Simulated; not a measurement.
# AgI (F-43m) at temperature and pressure, part 2 of 3

Aim: how pressure changes the thermal expansion of AgI.

DFT RPBE, scalar-relativistic, plane waves, PAW.

So far. Step 2 (Probe on a coarse mesh): The start is under 4.1 GPa at this level and looks like an insulator or semiconductor on this mesh. Step 5 (Tight relaxation): The residual pressure is 0.0090 GPa, small enough for phonons. The relaxed cell has a = 6.791 Å (conventional setting).

The database entry behind the starting cell differs from later determinations by our own check (about 0.3 % short), so it need not match the best structure at ambient conditions.

## Step 7: Relaxation under pressure

The study at pressure needs a start near its own equilibrium, so the cell is first relaxed to that pressure.

Input file input.yaml:

```yaml
crystal:
  lattice:
    - [0.0, 3.3956181047, 3.3956181047]
    - [3.3956181047, 0.0, 3.3956181047]
    - [3.3956181047, 3.3956181047, 0.0]
  atoms:
    - { symbol: Ag, position: [0.0, 0.0, 0.0] }
    - { symbol: I, position: [0.25, 0.25, 0.25] }
kpoints:
  mp_grid: { grid: [8, 8, 8] }
hamiltonian:
  xc: rpbe
scf:
  occupations: { method: fixed }
output:
  forces: true
  stress: true
  eigenvalues: true
  write_density: true
  write_potential: true
  elf: true
  volumetric_format: npy
relax:
  adjacent_minimum: "off"
  f_tol: 0.001
  max_steps: 60
  cell: { stress_tol: 0.05, p_target: 5.0 }
```

On the command line:

```bash
$ dft run input.yaml --threads 4 --pin off --max-ram 8192MiB --backend cpu --events-out ev --progress --plain --runs-dir out
```

Numbers of over 12 decimals in the logs are rounded to 6 here.

What it wrote:

```text
[...]
Crystal: 2 atoms, lattice volume = 78.304 Å³
Basis set: ecut = 420 eV, 1471 PW (Γ), exchange–correlation on 72×72×72 points (8 copies of the dense FFT grid, shifted against one another)
Bands: 22, of which v1, the nominal top of the filled ones, is band 18 counted from 1 (17 counted from 0)
Symmetry: 24 space group operations
[...]
k-points: 29 of 512 (time reversal used)
[...]
SCF iter   1: F=—  HF=-15121.259750 eV  |F-HF|=—  |Δ(HF+E_count)|=         —  Δρ=2.48e-3  dr2=5.51e-3  ethr=1.77e-3  ⟨swp⟩=5.2  Hψ=2529  notcnv=0  defer=53
[...]
SCF iter   6: F=-15121.259125 eV  HF=-15121.259125 eV  |F-HF|=1.82e-8  |Δ(HF+E_count)|=   4.85e-7  Δρ=3.88e-6  dr2=7.51e-9  ethr=2.78e-10  ⟨swp⟩=13.5  Hψ=5084  notcnv=0
SCF 1 converged in 6 iterations: F = -15121.259125 eV  dr2 = 7.51e-9
[...]
relax step   1: F+E_penalty+E_count = -15121.25912521 eV  Δ(F+E_penalty+E_count) = +0.000e0 eV  max|allowed force component| = 4.857e-17 eV/Å  Δτ_max = 0.0000 Å  P = +0.009 GPa  Ω = 78.304 Å³  (6 SCF iters, dr2 threshold 1.00e-7 eV, accepted)
Crystal: 2 atoms, lattice volume = 67.402 Å³
Basis set: ecut = 420 eV, 1363 PW (Γ), exchange–correlation on 72×72×72 points (8 copies of the dense FFT grid, shifted against one another)
[...]
SCF iter   6: F=-15121.134282 eV  HF=-15121.134282 eV  |F-HF|=2.63e-7  |Δ(HF+E_count)|=   7.22e-6  Δρ=1.00e-5  dr2=5.70e-8  ethr=5.56e-10  ⟨swp⟩=12.3  Hψ=5437  notcnv=0
SCF 2 converged in 6 iterations: F = -15121.134282 eV  dr2 = 5.70e-8
relax step   2: F+E_penalty+E_count = -15121.13428245 eV  Δ(F+E_penalty+E_count) = +1.248e-1 eV  max|allowed force component| = 7.228e-18 eV/Å  Δτ_max = 0.0000 Å  P = +4.366 GPa  Ω = 67.402 Å³  energy of the carried Pulay correction = +2.046e-3 eV  (6 SCF iters, dr2 threshold 2.00e-7 eV, accepted)
Crystal: 2 atoms, lattice volume = 66.065 Å³
Basis set: ecut = 420 eV, 1243 PW (Γ), exchange–correlation on 72×72×72 points (8 copies of the dense FFT grid, shifted against one another)
[...]
SCF iter   5: F=-15121.094623 eV  HF=-15121.094623 eV  |F-HF|=9.58e-8  |Δ(HF+E_count)|=   3.76e-7  Δρ=8.81e-6  dr2=4.30e-8  ethr=5.56e-10  ⟨swp⟩=10.9  Hψ=5291  notcnv=0
SCF 3 converged in 5 iterations: F = -15121.094623 eV  dr2 = 4.30e-8
relax step   3: F+E_penalty+E_count = -15121.09462323 eV  Δ(F+E_penalty+E_count) = +3.966e-2 eV  max|allowed force component| = 1.807e-17 eV/Å  Δτ_max = 0.0000 Å  P = +5.225 GPa  Ω = 66.065 Å³  energy of the carried Pulay correction = +2.325e-3 eV  (5 SCF iters, dr2 threshold 2.00e-7 eV, accepted)
[...]
relax step   4: F+E_penalty+E_count = -15121.10555307 eV  Δ(F+E_penalty+E_count) = -1.093e-2 eV  max|allowed force component| = 2.429e-17 eV/Å  Δτ_max = 0.0000 Å  P = +4.994 GPa  Ω = 66.410 Å³  energy of the carried Pulay correction = +2.252e-3 eV  (4 SCF iters, dr2 threshold 1.27e-7 eV, accepted)
Basis set: ecut = 420 eV, 1291 PW (Γ), exchange–correlation on 64×64×64 points (8 copies of the dense FFT grid, shifted against one another)
[...]
SCF iter   7: F=-15121.103150 eV  HF=-15121.103150 eV  |F-HF|=1.82e-12  |Δ(HF+E_count)|=  6.73e-11  Δρ=3.44e-8  dr2=5.00e-13  ethr=1.00e-12  ⟨swp⟩=10.1  Hψ=3758  notcnv=0
SCF 5 converged in 7 iterations: F = -15121.103150 eV  dr2 = 5.00e-13
relax step   5: F+E_penalty+E_count = -15121.10314993 eV  Δ(F+E_penalty+E_count) = +2.403e-3 eV  max|allowed force component| = 2.689e-17 eV/Å  Δτ_max = 0.0000 Å  P = +4.989 GPa  Ω = 66.410 Å³  stress off target by 1.09e-2 GPa  SCF on the basis re-selected at this cell (its energy is not comparable with the rows above)  (7 SCF iters)
basis re-selected at this cell: Δ(F+E_penalty+E_count) = +2.403e-3 eV, ΔP = -0.005 GPa vs the last step (what re-selecting the basis moved, of the pressure what is left beyond the Pulay correction that the steps carried, after the strain that the cell walked since its last selection, with what the two solves' SCF thresholds leave and, on support functions, any second-order correction that the steps lacked; it is no measure of the basis error at this ecutwfc). The dense FFT grid was sized anew with the basis: this SCF ran on 32×32×32 points, the steps before it on 36×36×36, so part of this shift can come from that change (see relax.cell in the input reference). [rest of the remark cut]
SCF converged after 7 iterations
Free energy (F): -15121.103150 eV
[...]
Internal energy: -15121.103150 eV  (E = F + TS)
E sigma→0 (E₀):  -15121.103150 eV
Fermi energy:    7.393399 eV
[...]
--- Stress (GPa, compression-positive) ---
        4.989120       0.000000       0.000000
        0.000000       4.989120       0.000000
        0.000000       0.000000       4.989120
  P = ⅓ Tr σ = 4.9891 GPa (49.891 kbar)
--- Band table (eV; the first three rows and the last of 29) ---
  k-point 0: bands = [... 14 lower, 4.2049, 7.3934, 7.3934, 7.3934, 8.9279, 13.1856, 13.1856, 13.1856]
  k-point 1: bands = [... 14 lower, 4.2011, 6.7043, 7.2772, 7.2772, 9.5310, 13.0123, 13.3646, 13.3646]
  k-point 2: bands = [... 14 lower, 4.2019, 5.6409, 7.0076, 7.0076, 10.1551, 13.2719, 13.6599, 13.6599]
  k-point 28: bands = [... 14 lower, 4.4423, 4.5485, 5.1560, 5.6962, 12.2861, 12.7608, 13.9328, 14.6370]
--- Relaxed structure (4 steps of the walk, 4 accepted, 1 SCFs on fresh bases) ---
[...]
cell:  # Å, volume = 66.4100 Å³
    - [0, 3.214163, 3.214163]
    - [3.214163, 0, 3.214163]
    - [3.214163, 3.214163, 0]
  atoms:
    - { symbol: Ag, position: [0, 0, 0] }
    - { symbol: I, position: [0.250000, 0.250000, 0.250000] }
```

Run time: 10 s. Hardware: 4 threads of Intel Xeon Platinum 8375C at 2.90GHz (Ice Lake), shared host; peak memory 0.51 GiB; 39 s of CPU time.

The steps of the relaxation:

```csv
step,energy less that of the first step (eV),largest force component (eV/Å),pressure (GPa),volume (Å³)
1,0.0000,0.0000,0.01,78.30
2,0.1248,0.0000,4.37,67.40
3,0.1645,0.0000,5.23,66.06
4,0.1536,0.0000,4.99,66.41
5*,0.1560,0.0000,4.99,66.41
```

Relaxation steps marked * repeat the geometry before them on a plane-wave basis chosen anew for their cell, so energy and pressure can jump there.

Forces are held to the 24 operations that the run works with; a distortion that breaks them can't arise in this run.

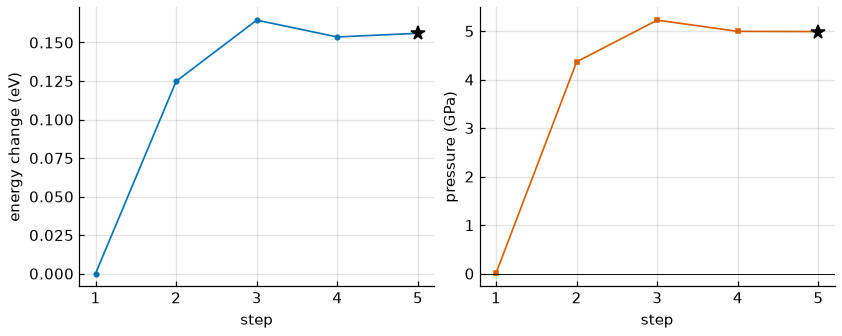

Energy and pressure along the relaxation. Stars mark steps on a basis chosen anew.

| conventional cell, symmetrised | before | after | change |
| --- | --- | --- | --- |
| a (Å) | 6.791 | 6.428 | -5.3 % |
| b (Å) | 6.791 | 6.428 | -5.3 % |
| c (Å) | 6.791 | 6.428 | -5.3 % |
| volume (Å³/atom) | 39.15 | 33.21 | -15.2 % |

Final coordinates:

```xyz
2
Lattice="0.0000 3.2142 3.2142 3.2142 0.0000 3.2142 3.2142 3.2142 0.0000" Properties=species:S:1:pos:R:3 pbc="T T T"
Ag    0.0000    0.0000    0.0000
I     1.6071    1.6071    1.6071
```

This step gave:

```yaml
pressure: 4.989 GPa
gap_on_the_k_mesh: 1.534 eV
volume_per_atom: 33.21 Å³
```

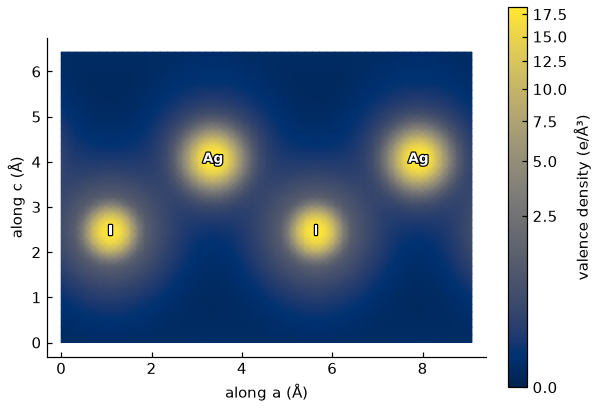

Valence density in the ac plane of a cell with a along [110], b along [-110] and c along [001] of the cube at fractional y = 0.000, with atoms of Ag and I within 0.2 Å of it. It is the smooth field of the valence electrons, not physical close to the nuclei. The map starts off the cell's origin, so that atoms lie inside it. The colour scale is stretched toward low values.

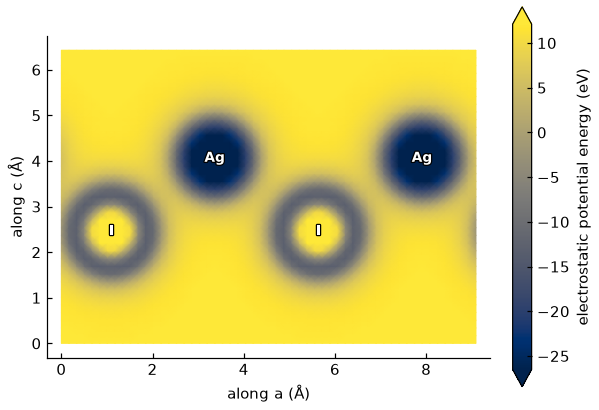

Electrostatic potential energy in the ac plane of a cell with a along [110], b along [-110] and c along [001] of the cube at fractional y = 0.000, with atoms of Ag and I within 0.2 Å of it. With pseudopotentials it is smooth inside the atoms' cores, unlike the true potential. The map starts off the cell's origin, so that atoms lie inside it.

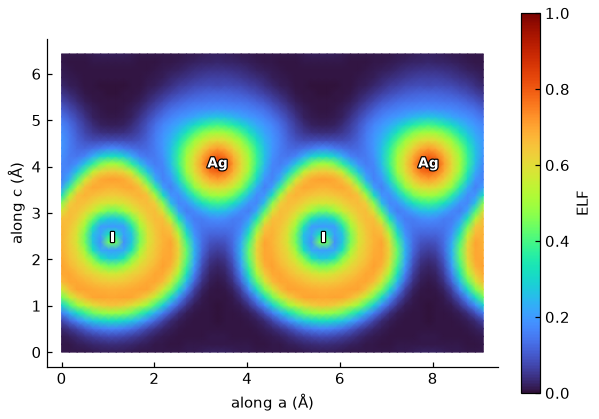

ELF in the ac plane of a cell with a along [110], b along [-110] and c along [001] of the cube at fractional y = 0.000, with atoms of Ag and I within 0.2 Å of it. It is the smooth field of the valence electrons, not physical close to the nuclei. The map starts off the cell's origin, so that atoms lie inside it.

## Step 8: Phonons on strained cells

The study relaxes the crystal at several strains, solves the phonons on some of them and minimises the free energy at each temperature (static energy, vibrations, the electrons in a metal, and PV under a set pressure); the q-mesh sets how far the force constants reach.

Input file input.yaml:

```yaml
crystal:
  lattice:
    - [0.0, 3.2141627193, 3.2141627193]
    - [3.2141627193, 0.0, 3.2141627193]
    - [3.2141627193, 3.2141627193, 0.0]
  atoms:
    - { symbol: Ag, position: [0.0, 0.0, 0.0] }
    - { symbol: I, position: [0.25, 0.25, 0.25] }
kpoints:
  mp_grid: { grid: [8, 8, 8] }
hamiltonian:
  xc: rpbe
scf:
  occupations: { method: fixed }
output:
  eigenvalues: true
phonons:
  method: dfpt
  qmesh: [4, 4, 4]
  temperatures: { t_max: 500.0, t_step: 25 }
  thermal_expansion: { pressure: 5.0 }
```

What it wrote:

```text
Warning: phonons: the dynamical matrix that this run interpolates holds no multipole term above the dipole-dipole one, and a site of this crystal is no centre of inversion, so its interpolated transverse optical and acoustic branches and sound speeds can stay off near Gamma, and the density of states and the thermodynamics with them. What a run solves at a wave vector of phonons.qpoints, Gamma apart, where the deck admits one, is free of this, and under fd what a larger phonons.supercell samples
The last accepted step is kept in <dir> (removed where the run ends without a failure and the disk answers)
Engine: dft, x86_64-unknown-linux-gnu
Pseudopotentials: kind: paw
Pseudopotential: Ag, paw, valence charge 19, recommended cutoff 420 eV (normal), Ag.paw
Pseudopotential: I, paw, valence charge 17, recommended cutoff 420 eV (normal), I.paw
Functional definition: RPBE
  parameter kappa = 0.804
  parameter beta = 0.066725
  exchange = rpbe_x(kappa = kappa, mu = beta*pi^2/3)
  correlation = pbe_c(beta = beta)
Crystal: 2 atoms, lattice volume = 66.410 Å³
Basis set: ecut = 487.2 eV, 1639 PW (Γ), exchange–correlation on 72×72×72 points (8 copies of the dense FFT grid, shifted against one another)
Bands: 22, of which v1, the nominal top of the filled ones, is band 18 counted from 1 (17 counted from 0)
Symmetry: 24 space group operations
Space group: F-43m (ITA 216), of the structure as read, at distance tolerance 4.0e-5 Å
k-points: 29 of 512 (time reversal used)
Non-local potential: Ag, projectors of the file, l = 0: 3, l = 1: 2, l = 2: 2, l = 3: 1
Non-local potential: I, projectors of the file, l = 0: 2, l = 1: 2, l = 2: 2, l = 3: 2
PAW form: soft (Blöchl's): semilocal exchange-correlation on the pseudo side does not see the compensation charge
PAW frozen core: Ag, regenerated for the run's functional, and the local potential with it (the file was generated under x = pbe(κ = 0.804, μ = 0.219515), c = pbe(β = 0.066725))
PAW frozen core: I, regenerated for the run's functional, and the local potential with it (the file was generated under x = pbe(κ = 0.804, μ = 0.219515), c = pbe(β = 0.066725))
PAW one-centre angular grid: Ag, 590 points (default); XC on 64 Gauss nodes
PAW one-centre angular grid: I, 590 points (default); XC on 64 Gauss nodes
Initial density: superposition of atomic densities (neutral atoms: chi_scale 0, normalization atom), corrected by the library's trained network
Initial wavefunctions: pseudopotential atomic-orbital guess
Functional: x = rpbe, c = pbe(β = 0.066725)
SCF iter   1: F=—  HF=-15121.107143 eV  |F-HF|=—  |Δ(HF+E_count)|=         —  Δρ=3.12e-3  dr2=6.97e-3  ethr=1.77e-3  ⟨swp⟩=5.2  Hψ=2594  notcnv=0  defer=54
[...]
relax step   1: F+E_penalty+E_count = -15121.10608001 eV  Δ(F+E_penalty+E_count) = +0.000e0 eV  max|allowed force component| = 5.204e-17 eV/Å  Δτ_max = 0.0000 Å  (9 SCF iters, accepted)
SCF converged after 9 iterations
Free energy (F): -15121.106080 eV
Harris-Foulkes:  -15121.106080 eV  (|F-HF|=1.64e-11)
Internal energy: -15121.106080 eV  (E = F + TS)
E sigma→0 (E₀):  -15121.106080 eV
Fermi energy:    7.393006 eV
--- Per-component energies (eV) ---
  E_band       = -762.567424
  E_kinetic    = 718.033331
  E_local      = -5443.586846  (includes V_loc(G=0)·N_el)
  E_nonlocal   = -9.973012
  E_hartree    = 2583.352429
  E_xc         = -312.712930
  E_vxc        = -362.283616  (∫ρ·V_xc dr)
  E_paw        = -8737.997456  (= ΣΔE_a)
  E_vpaw       = -831.462258  (= ΣTr[D̂ρ^β])
  E_aug_tail   = 0.000061  (compensation charges beyond the density's cutoff)
  E_ewald      = -3918.049768
  E_core_change = -0.171889  (= ΣΔE_core)
  E_smearing   = -0.000000  (= −TS)
  E_closure    = -0.000000  (closes the sum)
  Σ components = -15121.106080   (vs F -15121.106080, Δ=0.00e0)
--- Forces (eV/Å), atoms counted from 1 ---
  atom   1  Ag     0.00000000     0.00000000     0.00000000
  atom   2  I     -0.00000000     0.00000000    -0.00000000
  max |Σ_I F_I| component: 2.54e-17 eV/Å
--- Stress (GPa, compression-positive) ---
        4.985482       0.000000      -0.000000
        0.000000       4.985482       0.000000
        0.000000       0.000000       4.985482
  P = ⅓ Tr σ = 4.9855 GPa (49.855 kbar)
--- Band table (eV; the first three rows and the last of 29) ---
  k-point 0: bands = [... 14 lower, 4.2044, 7.3930, 7.3930, 7.3930, 8.9277, 13.1854, 13.1854, 13.1854]
  k-point 1: bands = [... 14 lower, 4.2006, 6.7039, 7.2769, 7.2769, 9.5309, 13.0120, 13.3643, 13.3643]
  k-point 2: bands = [... 14 lower, 4.2015, 5.6405, 7.0072, 7.0072, 10.1550, 13.2716, 13.6596, 13.6596]
  k-point 28: bands = [... 14 lower, 4.4418, 4.5481, 5.1557, 5.6958, 12.2860, 12.7605, 13.9325, 14.6364]
── thermal expansion: 3 new cells, 3 in all ──
thermal expansion: relaxation of cell 2
thermal expansion: relaxation of cell 3
── thermal expansion: 2 new cells, 5 in all ──
thermal expansion: relaxation of cell 4
thermal expansion: lower-state search of cell 4
thermal expansion: phonons of cell 4
WARN: thermal expansion: vibrations_at_or_below_zero in the phonons of 1 cell: 4
this run last wrote the structure of step 1 to <dir>
--- Relaxed structure (1 steps of the walk, 1 accepted, 0 SCFs on fresh bases) ---
  F+E_penalty+E_count = -15121.10608001 eV   max|allowed force component| = 5.204e-17 eV/Å
  atoms:
    - { symbol: Ag, position: [0.0, 0.0, 0.0] }
    - { symbol: I, position: [0.25, 0.25, 0.25] }
--- Thermal expansion: 5 cells in 2 rounds, 5 GPa ---
  no lower state was reached at cell 4
  not told: vibrations stand at or below zero in cell 4 (0.594 modes a cell, the lowest at -14.3 cm⁻¹): the crystal is at no minimum there, or its k-points are too few: type the crystal that it becomes, another pressure, or a denser kpoints.mp_grid, in a new run
  vibrations_at_or_below_zero in the phonons of 1 cell: 4
Error: vibrations stand at or below zero in cell 4 (0.594 modes a cell, the lowest at -14.3 cm⁻¹): the crystal is at no minimum there, or its k-points are too few: type the crystal that it becomes, another pressure, or a denser kpoints.mp_grid, in a new run
```

The job ended after 5 min (4 threads; peak memory 2.2 GiB).

The run ended with an error.

The program's message: “vibrations stand at or below zero in cell 4 (0.594 modes a cell, the lowest at -14.3 cm⁻¹): the crystal is at no minimum there, or its k-points are too few: type the crystal that it becomes, another p …”

(Part 2 of 3 ends here.)

[Logs are printed without paths, hosts, clocks, repeated set-up lines and the standing remarks that a program may print on its own settings, such as how far it seeks lower states.]

[Hosts, paths, dates, database ids (printed as entryN), source tags and the programs' standing remarks are cut or masked in the printed files.]

[A step with changed settings may run another functional than the one named; its input shows which.]
